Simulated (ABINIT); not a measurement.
# Quasiparticle gap of PbI2 (P-3m1) in ABINIT, part 2 of 3

Wanted: ground state, empty states, screening and self-energy for PbI2 (P-3m1).

ABINIT 10.8.3; PBE and many-body steps on it, plane waves. Known limits of the many-body steps: not at the basis limit; exchange with frozen shells missing; screening head approximate; coarse k mesh.

So far. Step 2 (Ground state): The gap is direct, at (0.000, 0.000, 0.500).

### Step 3. Bands along the symmetry lines

Level of this step: DFT, PBE with spin-orbit coupling, plane waves, norm-conserving pseudopotentials (ABINIT).

Levels along a band path, at the cheap level, show where the edges lie and whether the meshes to come will hold them.

Input file run.abi:

```
acell 3*1.0 Angstrom
rprim 
  4.554999999978 0.000000000005 0.000000000000
  -2.277499999993 3.944745714217 0.000000000000
  0.000000000000 0.000000000000 6.977000000000
ntypat 2
znucl 82 53
natom 3
typat 1 2 2
xred 
  0.000000000000 0.000000000000 0.000000000000
  0.333333333333 0.666666666667 0.265000000000
  0.666666666667 0.333333333333 0.735000000000
pp_dirpath "pseudos"
pseudos "Pb.upf, I.upf"
ecut 31
nspinor 2
iscf -2
irdden 1
kptopt 0
nkpt 39
kpt 
  0.00000000 0.00000000 0.00000000
  0.12500000 0.00000000 0.00000000
  0.25000000 0.00000000 0.00000000
  0.37500000 0.00000000 0.00000000
  0.50000000 0.00000000 0.00000000
  0.45833333 0.08333333 0.00000000
  0.41666666 0.16666666 0.00000000
  0.37500000 0.25000000 0.00000000
  0.33333333 0.33333333 0.00000000
  0.25000000 0.25000000 0.00000000
  0.16666666 0.16666666 0.00000000
  0.08333333 0.08333333 0.00000000
  0.00000000 0.00000000 0.00000000
  0.00000000 0.00000000 0.12500000
  0.00000000 0.00000000 0.25000000
  0.00000000 0.00000000 0.37500000
  0.00000000 0.00000000 0.50000000
  0.12500000 0.00000000 0.50000000
  0.25000000 0.00000000 0.50000000
  0.37500000 0.00000000 0.50000000
  0.50000000 0.00000000 0.50000000
  0.45833333 0.08333333 0.50000000
  0.41666666 0.16666666 0.50000000
  0.37500000 0.25000000 0.50000000
  0.33333333 0.33333333 0.50000000
  0.25000000 0.25000000 0.50000000
  0.16666666 0.16666666 0.50000000
  0.08333333 0.08333333 0.50000000
  0.00000000 0.00000000 0.50000000
  0.50000000 0.00000000 0.50000000
  0.50000000 0.00000000 0.37500000
  0.50000000 0.00000000 0.25000000
  0.50000000 0.00000000 0.12500000
  0.50000000 -0.00000000 0.00000000
  0.33333333 0.33333333 0.50000000
  0.33333333 0.33333333 0.37500000
  0.33333333 0.33333333 0.25000000
  0.33333333 0.33333333 0.12500000
  0.33333333 0.33333333 0.00000000
istwfk *1
nband 44
nbdbuf 6
tolwfr 1e-08
nstep 40
prtwf 0
prtvol 0
indata_prefix "in"
outdata_prefix "out"
tmpdata_prefix "tmp"
```

On the command line:

```
OMP_NUM_THREADS=1 mpirun -n 4 abinit run.abi > log
```

Numbers of over 12 decimals in the logs are rounded to 6 here.

Log:

```text
.Version 10.8.3 of ABINIT. v10.8.2 released Aug 2026.

 Symmetries : space group P-3 m 1 (#164); Bravais hP (primitive hexag.)
[... echo of the input left out ...]
== DATASET  1 ==================================================================
-   mpi_nproc: 4, omp_nthreads: 1 (-1 if OMP is not activated)

--- !DatasetInfo
iteration_state: {dtset: 1, }
dimensions: {natom: 3, nkpt: 39, mband: 44, nsppol: 1, nspinor: 2, nspden: 1, mpw: 7018, }
cutoff_energies: {ecut:  31.0, pawecutdg:  -1.0, }
electrons: {nelect:   2.80000000E+01, charge:   0.00000000E+00, occopt:   1.00000000E+00, tsmear:   1.00000000E-02, }

 Real(R)+Recip(G) space primitive vectors, cartesian coordinates (Bohr,Bohr^-1):
 R(1)=  8.6077025  0.0000000  0.0000000  G(1)=  0.1161750  0.0670737  0.0000000
 R(2)= -4.3038513  7.4544890  0.0000000  G(2)=  0.0000000  0.1341474  0.0000000
 R(3)=  0.0000000  0.0000000 13.1846192  G(3)=  0.0000000  0.0000000  0.0758460
 Unit cell volume ucvol=  8.4600459E+02 bohr^3
 Angles (23,13,12)=  9.00000000E+01  9.00000000E+01  1.20000000E+02 degrees

 getcut: wavevector=  0.0000  0.0000  0.0000  ngfft=  45  45  72
         ecut(hartree)=     31.000   => boxcut(ratio)=   2.03948

--- Pseudopotential description ------------------------------------------------
- Pb Generated using ONCVPSP code by D. R. Hamann
- 82.00000  14.00000  180423                  znucl, zion, pspdat
12 -101130 2 -1 1782                          pspcod,pspxc,lmax,lloc,mmax
     nproj     2     4     3     0
     spin-orbit psp
        nprojso     4     3     0
  pspatm : epsatm=   44.50304728
         --- l  ekb(1:nproj) -->
             0    0.971978    5.381828
             1    4.378595    0.617448    0.055848    0.011093
             2   -3.239217   -0.842415   -0.000079
  spin-orbit 1    0.762439   -0.691061    0.170868   -0.074416
  spin-orbit 2    0.117451    0.040302   -0.001054
 pspatm: atomic psp has been read  and splines computed

- I Generated using ONCVPSP code by D. R. Hamann
- 53.00000   7.00000  180423                  znucl, zion, pspdat
12 -101130 2 -1 1210                          pspcod,pspxc,lmax,lloc,mmax
     nproj     2     4     4     0
     spin-orbit psp
        nprojso     4     4     0
  pspatm : epsatm=   19.15675463
         --- l  ekb(1:nproj) -->
             0    0.912828    5.952026
             1    3.997763    0.747877    0.008227    0.000022
             2    4.180861    0.714097    0.003511    0.000039
  spin-orbit 1   -0.419626    0.211238    0.050102   -0.000483
  spin-orbit 2    0.305294   -0.042129    0.013865   -0.001013
 pspatm: atomic psp has been read  and splines computed

--------------------------------------------------------------------------------

================================================================================
 prteigrs : about to open file out_EIG
 Non-SCF case, kpt    1 (  0.00000  0.00000  0.00000), residuals and eigenvalues=
[...]
Non-SCF case, kpt    3 (  0.25000  0.00000  0.00000), residuals and eigenvalues=
[...]
3.8139E-01  3.8297E-01
[...]
Non-SCF case, kpt   38 (  0.33333  0.33333  0.12500), residuals and eigenvalues=
[...]
3.8914E-01  3.8914E-01
 Non-SCF case, kpt   39 (  0.33333  0.33333  0.00000), residuals and eigenvalues=
[...]
2.1665E-01  2.1665E-01  2.2534E-01  2.2534E-01  2.8417E-01  2.8417E-01
  3.1283E-01  3.1283E-01  3.1296E-01  3.1296E-01  3.8463E-01  3.8464E-01
  3.8719E-01  3.8719E-01

--- !ResultsGS
iteration_state: {dtset: 1, }
comment   : Summary of ground state results
lattice_vectors:
- [  8.6077025,   0.0000000,   0.0000000, ]
- [ -4.3038513,   7.4544890,   0.0000000, ]
- [  0.0000000,   0.0000000,  13.1846192, ]
lattice_lengths: [   8.60770,    8.60770,   13.18462, ]
lattice_angles: [ 90.000,  90.000, 120.000, ] # degrees, (23, 13, 12)
lattice_volume:   8.4600459E+02
convergence: {deltae:  0.000E+00, res2:  0.000E+00, residm:  9.946E-09, diffor:  0.000E+00, }
etotal    :  -9.61934852E+01
entropy   :   0.00000000E+00
fermie    :   5.36700430E-02
cartesian_stress_tensor: null
pressure_GPa: null
xred      :
- [  0.0000E+00,   0.0000E+00,   0.0000E+00, Pb]
- [  3.3333E-01,   6.6667E-01,   2.6500E-01,  I]
- [  6.6667E-01,   3.3333E-01,   7.3500E-01,  I]
cartesian_forces: null
force_length_stats: {min: null, max: null, mean: null, }

 Integrated electronic density in atomic spheres:
 ------------------------------------------------
 Atom  Sphere_radius  Integrated_density
    1        2.00000         10.05947444
[...]
================================================================================

 ----iterations are completed or convergence reached----

 Mean square residual over all n,k,spin=   46.325E-10; max=  99.461E-10
 reduced coordinates (array xred) for    3 atoms
[...]
0.333333333333      0.666666666667      0.265000000000
       0.666666666667      0.333333333333      0.735000000000

 cartesian coordinates (angstrom) at end:
[...]
length scales=  1.889726125908  1.889726125908  1.889726125908 bohr
              =  1.000000000000  1.000000000000  1.000000000000 angstroms
 prteigrs : about to open file out_EIG
 Eigenvalues (hartree) for nkpt=  39  k points:
 kpt#   1, nband= 44, wtk=  1.00000, kpt=  0.0000  0.0000  0.0000 (reduced coord)
[...]
kpt#   2, nband= 44, wtk=  1.00000, kpt=  0.1250  0.0000  0.0000 (reduced coord)
[...]
kpt#   3, nband= 44, wtk=  1.00000, kpt=  0.2500  0.0000  0.0000 (reduced coord)
[...]
kpt#  38, nband= 44, wtk=  1.00000, kpt=  0.3333  0.3333  0.1250 (reduced coord)
[...]
0.38598    0.38599    0.38914    0.38914
 kpt#  39, nband= 44, wtk=  1.00000, kpt=  0.3333  0.3333  0.0000 (reduced coord)
[...]
-0.00906   -0.00906    0.02489    0.02489    0.18004    0.18004    0.21665    0.21665
   0.22534    0.22534    0.28417    0.28417    0.31283    0.31283    0.31296    0.31296
   0.38463    0.38464    0.38719    0.38719

== END DATASET(S) ==============================================================
================================================================================

 -outvars: echo values of variables after computation  --------
            nband          44
             nkpt          39
          spgroup         164
 [... the other variables as echoed above ...]

 Calculation completed.
```

It took 2.7 min on 4 MPI ranks of Arm Neoverse V1, shared host; peak memory 0.68 GiB.

Numbers from this step:

```
gap                        : 1.430 eV
k of the valence top       : 0, 0, 0.5
k of the conduction bottom : 0, 0, 0.5
least direct gap           : 1.430 eV
```

The gap is 1.430 eV, as in the run before at this level.

Electronic bands along the path, in eV, zero at the top of the highest filled band:

```
    point  band 25  band 26  band 27  band 28  band 29  band 30  band 31  band 32
        Γ    -0.79    -0.79    -0.60    -0.60     1.61     1.61     3.09     3.09
        M    -0.95    -0.95    -0.37    -0.37     2.34     2.34     3.66     3.66
        K    -1.71    -1.71    -0.78    -0.78     3.44     3.44     4.43     4.43
        Γ    -0.79    -0.79    -0.60    -0.60     1.61     1.61     3.09     3.09
        A    -0.60    -0.60     0.00     0.00     1.43     1.43     2.88     2.88
        L    -1.14    -1.14    -0.66    -0.66     2.64     2.64     3.55     3.55
        H    -0.88    -0.88    -0.14    -0.14     2.57     2.57     3.52     3.52
        A    -0.60    -0.60     0.00     0.00     1.43     1.43     2.88     2.88
jump to L    -1.14    -1.14    -0.66    -0.66     2.64     2.64     3.55     3.55
        M    -0.95    -0.95    -0.37    -0.37     2.34     2.34     3.66     3.66
jump to H    -0.88    -0.88    -0.14    -0.14     2.57     2.57     3.52     3.52
        K    -1.71    -1.71    -0.78    -0.78     3.44     3.44     4.43     4.43
```

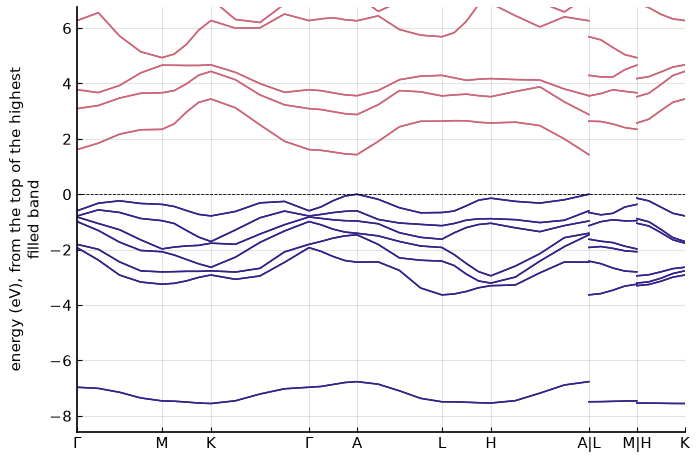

Electronic bands along the path; lines of filled and empty bands in two colours.

### Step 4. Empty states on the mesh, 3×3×2 mesh, 216 bands

The sums over transitions need many empty states on a uniform mesh; this step solves for them.

Input file run.abi:

```
acell 3*1.0 Angstrom
rprim 
  4.554999999978 0.000000000005 0.000000000000
  -2.277499999993 3.944745714217 0.000000000000
  0.000000000000 0.000000000000 6.977000000000
ntypat 2
znucl 82 53
natom 3
typat 1 2 2
xred 
  0.000000000000 0.000000000000 0.000000000000
  0.333333333333 0.666666666667 0.265000000000
  0.666666666667 0.333333333333 0.735000000000
pp_dirpath "pseudos"
pseudos "Pb.upf, I.upf"
ecut 31
nspinor 2
ngkpt 3 3 2
nshiftk 1
shiftk 0 0 0
kptopt 1
chksymbreak 0
iscf -2
irdden 1
istwfk *1
nband 216
nbdbuf 18
tolwfr 1e-09
nstep 60
prtvol 0
indata_prefix "in"
outdata_prefix "out"
tmpdata_prefix "tmp"
```

Log:

```text
.Version 10.8.3 of ABINIT. v10.8.2 released Aug 2026.

 Symmetries : space group P-3 m 1 (#164); Bravais hP (primitive hexag.)
[... echo of the input left out ...]
== DATASET  1 ==================================================================
-   mpi_nproc: 4, omp_nthreads: 1 (-1 if OMP is not activated)

--- !DatasetInfo
iteration_state: {dtset: 1, }
dimensions: {natom: 3, nkpt: 6, mband: 216, nsppol: 1, nspinor: 2, nspden: 1, mpw: 7018, }
cutoff_energies: {ecut:  31.0, pawecutdg:  -1.0, }
electrons: {nelect:   2.80000000E+01, charge:   0.00000000E+00, occopt:   1.00000000E+00, tsmear:   1.00000000E-02, }

 Real(R)+Recip(G) space primitive vectors, cartesian coordinates (Bohr,Bohr^-1):
 R(1)=  8.6077025  0.0000000  0.0000000  G(1)=  0.1161750  0.0670737  0.0000000
 R(2)= -4.3038513  7.4544890  0.0000000  G(2)=  0.0000000  0.1341474  0.0000000
 R(3)=  0.0000000  0.0000000 13.1846192  G(3)=  0.0000000  0.0000000  0.0758460
 Unit cell volume ucvol=  8.4600459E+02 bohr^3
 Angles (23,13,12)=  9.00000000E+01  9.00000000E+01  1.20000000E+02 degrees

 getcut: wavevector=  0.0000  0.0000  0.0000  ngfft=  45  45  72
         ecut(hartree)=     31.000   => boxcut(ratio)=   2.03948

--- Pseudopotential description ------------------------------------------------
- Pb Generated using ONCVPSP code by D. R. Hamann
- 82.00000  14.00000  180423                  znucl, zion, pspdat
12 -101130 2 -1 1782                          pspcod,pspxc,lmax,lloc,mmax
     nproj     2     4     3     0
     spin-orbit psp
        nprojso     4     3     0
  pspatm : epsatm=   44.50304728
         --- l  ekb(1:nproj) -->
             0    0.971978    5.381828
             1    4.378595    0.617448    0.055848    0.011093
             2   -3.239217   -0.842415   -0.000079
  spin-orbit 1    0.762439   -0.691061    0.170868   -0.074416
  spin-orbit 2    0.117451    0.040302   -0.001054
 pspatm: atomic psp has been read  and splines computed

- I Generated using ONCVPSP code by D. R. Hamann
- 53.00000   7.00000  180423                  znucl, zion, pspdat
12 -101130 2 -1 1210                          pspcod,pspxc,lmax,lloc,mmax
     nproj     2     4     4     0
     spin-orbit psp
        nprojso     4     4     0
  pspatm : epsatm=   19.15675463
         --- l  ekb(1:nproj) -->
             0    0.912828    5.952026
             1    3.997763    0.747877    0.008227    0.000022
             2    4.180861    0.714097    0.003511    0.000039
  spin-orbit 1   -0.419626    0.211238    0.050102   -0.000483
  spin-orbit 2    0.305294   -0.042129    0.013865   -0.001013
 pspatm: atomic psp has been read  and splines computed

--------------------------------------------------------------------------------

================================================================================
 prteigrs : about to open file out_EIG
 Non-SCF case, kpt    1 (  0.00000  0.00000  0.00000), residuals and eigenvalues=
  8.33E-11  9.08E-10  5.95E-11  7.44E-11  1.05E-10  6.73E-10  8.53E-11  2.45E-10
  5.97E-11  8.68E-11  2.95E-10  6.65E-10  2.79E-10  4.95E-10  4.35E-10  5.90E-10
  2.09E-10  7.58E-10  2.13E-10  5.44E-10  1.60E-10  2.48E-10  3.81E-10  8.39E-10
[...]
-5.9300E-01 -5.9300E-01 -5.9299E-01 -5.9299E-01 -4.9904E-01 -4.9904E-01
 -4.9861E-01 -4.9861E-01 -4.9836E-01 -4.9836E-01 -4.0112E-01 -4.0112E-01
 -3.7406E-01 -3.7406E-01 -2.0244E-01 -2.0244E-01 -1.7219E-02 -1.7219E-02
[...]
1.5671E+00  1.5671E+00  1.5885E+00  1.5885E+00  1.6071E+00  1.6071E+00
  1.6460E+00  1.6461E+00  1.6488E+00  1.6493E+00  1.6572E+00  1.6572E+00
 prteigrs : prtvol=0 or 1, do not print more k-points.

--- !ResultsGS
iteration_state: {dtset: 1, }
comment   : Summary of ground state results
lattice_vectors:
- [  8.6077025,   0.0000000,   0.0000000, ]
- [ -4.3038513,   7.4544890,   0.0000000, ]
- [  0.0000000,   0.0000000,  13.1846192, ]
lattice_lengths: [   8.60770,    8.60770,   13.18462, ]
lattice_angles: [ 90.000,  90.000, 120.000, ] # degrees, (23, 13, 12)
lattice_volume:   8.4600459E+02
convergence: {deltae:  0.000E+00, res2:  0.000E+00, residm:  9.918E-10, diffor:  0.000E+00, }
etotal    :  -9.61934852E+01
entropy   :   0.00000000E+00
fermie    :   5.36700430E-02
cartesian_stress_tensor: null
pressure_GPa: null
xred      :
- [  0.0000E+00,   0.0000E+00,   0.0000E+00, Pb]
- [  3.3333E-01,   6.6667E-01,   2.6500E-01,  I]
- [  6.6667E-01,   3.3333E-01,   7.3500E-01,  I]
cartesian_forces: null
force_length_stats: {min: null, max: null, mean: null, }

 Integrated electronic density in atomic spheres:
 ------------------------------------------------
 Atom  Sphere_radius  Integrated_density
    1        2.00000         10.05947444
[...]
================================================================================

 ----iterations are completed or convergence reached----

 Mean square residual over all n,k,spin=   50.451E-11; max=  99.184E-11
 reduced coordinates (array xred) for    3 atoms
[...]
0.333333333333      0.666666666667      0.265000000000
       0.666666666667      0.333333333333      0.735000000000

 cartesian coordinates (angstrom) at end:
    1      0.000000     0.000000     0.000000
    2     -2.67e-12     2.629830     1.848905
    3      2.277500     1.314915     5.128095
 length scales=  1.889726125908  1.889726125908  1.889726125908 bohr
              =  1.000000000000  1.000000000000  1.000000000000 angstroms
 prteigrs : about to open file out_EIG
 Eigenvalues (hartree) for nkpt=   6  k points:
 kpt#   1, nband=216, wtk=  0.05556, kpt=  0.0000  0.0000  0.0000 (reduced coord)
[...]
1.52791    1.52791    1.53136    1.53136    1.56711    1.56711    1.58850    1.58850
   1.60708    1.60708    1.64597    1.64608    1.64883    1.64932    1.65718    1.65722
 prteigrs : prtvol=0 or 1, do not print more k-points.

== END DATASET(S) ==============================================================
================================================================================

 -outvars: echo values of variables after computation  --------
            nband         216
             nkpt           6
          spgroup         164
 [... the other variables as echoed above ...]

 Calculation completed.
```

It took 7 min on 4 MPI ranks; peak memory 0.61 GiB; 28 min of CPU time.

Numbers from this step:

- gap: 1.430 eV
- k of the valence top: 0, 0, 0.5
- k of the conduction bottom: 0, 0, 0.5
- least direct gap: 1.430 eV
- k points computed: 6
- lowest point of the top converged band, above the valence top: 39.13 eV

On this mesh the gap is 1.430 eV.

### Step 5. Screening, 3×3×2 mesh, 198 bands, screening to 98 eV

The RPA dielectric matrix is built and inverted for each q.

This step: RPA screening on PBE with spin-orbit coupling, plane waves, norm-conserving pseudopotentials.

Changes to run.abi since step 4:

```diff
@@ -22,10 +22,11 @@
 chksymbreak 0
-iscf -2
-irdden 1
 istwfk *1
-nband 216
-nbdbuf 18
-tolwfr 1e-09
-nstep 60
-prtvol 0
+occopt 1
+irdwfk 1
+optdriver 3
+nband 198
+ecuteps 3.6
+inclvkb 0
+awtr 1
+symchi 1
 indata_prefix "in"
```

Log:

```text
.Version 10.8.3 of ABINIT. v10.8.2 released Aug 2026.

 Symmetries : space group P-3 m 1 (#164); Bravais hP (primitive hexag.)
[... echo of the input left out ...]
== DATASET  1 ==================================================================
-   mpi_nproc: 4, omp_nthreads: 1 (-1 if OMP is not activated)

--- !DatasetInfo
iteration_state: {dtset: 1, }
dimensions: {natom: 3, nkpt: 6, mband: 198, nsppol: 1, nspinor: 2, nspden: 1, mpw: 7018, }
cutoff_energies: {ecut:  31.0, pawecutdg:  -1.0, }
electrons: {nelect:   2.80000000E+01, charge:   0.00000000E+00, occopt:   1.00000000E+00, tsmear:   1.00000000E-02, }

 SCREENING: Calculation of the susceptibility and dielectric matrices

 Based on a program developped by R.W. Godby, V. Olevano, G. Onida, and L. Reining.
 Incorporated in ABINIT by V. Olevano, G.-M. Rignanese, and M. Torrent.
.Using double precision arithmetic ; gwpc =  8

[... cell and pseudopotentials left out ...]
--------------------------------------------------------------------------------

 ==== K-mesh for the wavefunctions ====
 Number of points in the irreducible wedge :     6
[... list of points left out ...]
 Together with 12 symmetry operations and time-reversal symmetry
 yields    18 points in the full Brillouin Zone.

 ==== Q-mesh for the screening function ====
 Number of points in the irreducible wedge :     6
[... list of points left out ...]
 Together with 12 symmetry operations and time-reversal symmetry
 yields    18 points in the full Brillouin Zone.

 setmesh: FFT mesh size selected  =    25x   25x   45
          total number of points  =        28125

 vcoul_init : cutoff-mode = AUXILIARY_FUNCTION
 q-points for optical limit:   1
     1)      0.000010    0.000020    0.000030

- screening: taking advantage of time-reversal symmetry
- Maximum band index for partially occupied states nbvw = 28
- Remaining bands to be divided among processors   nbcw = 170
- Number of bands treated by each node ~42

 Number of electrons calculated from density =   28.0000; Expected =   28.0000
 average of density, n =  0.033097
 r_s =    1.9322
 omega_plasma =   17.5488 [eV]

 calculating chi0 at frequencies [eV] :
  1    0.000000E+00    0.000000E+00
  2    0.000000E+00    1.754883E+01

--------------------------------------------------------------------------------
  q-point number  1        q = ( 0.000000, 0.000000, 0.000000) [r.l.u.]
--------------------------------------------------------------------------------
[... chi0 elements left out ...]
 For q-point:  0.000010 0.000020 0.000030
  dielectric constant =   6.2262
  dielectric constant without local fields =   7.4176

  Average fulfillment of the sum rule on Im[epsilon] for q-point    1 :     79.90  [%]
[... wings left out ...]
  q-point number  2        q = ( 0.333333, 0.000000, 0.000000) [r.l.u.]
--------------------------------------------------------------------------------
[... chi0 elements left out ...]
  Average fulfillment of the sum rule on Im[epsilon] for q-point    2 :     89.18  [%]

 [... 4 further q-points ...]
```

It took 1.8 min on 4 MPI ranks; peak memory 2.1 GiB; 7.3 min of CPU time.

This step gave:

| Item | Value |
| --- | --- |
| ε∞ with local fields, on this mesh, along the program's q direction | 6.226 |
| the same without local fields | 7.418 |
| plasma frequency | 17.55 eV |
| plane waves in the screening matrix | 287 |

Local fields lower ε∞ by 16 %. On a Γ-centred mesh this coarse the value itself is usually too large, while a short band sum pulls it down.

(Part 2 of 3 ends here.)

[Paths, hosts, dates, memory and timing lines, banners, echoed tables and standing remarks are left out of the program output.]

[Logs are printed without paths, hosts, clocks, repeated set-up lines and the standing remarks that a program may print on its own settings, such as how far it seeks lower states.]

[Runs of the session that timed out or met a known fault of the program may be left out.]

[Hosts, paths, dates, database ids (printed as entryN), source tags and the programs' standing remarks are cut or masked in the printed files.]

[G0W0 gaps are taken among the corrected bands and points alone; a level outside them can change the order at an edge.]

[Where the unnamed code stands beside ABINIT at settings called matched, ABINIT's density can come from a denser mesh and the files from another edition; pairs whose starting gaps differed by over 0.03 eV were left out, so agreement reads better than it is.]
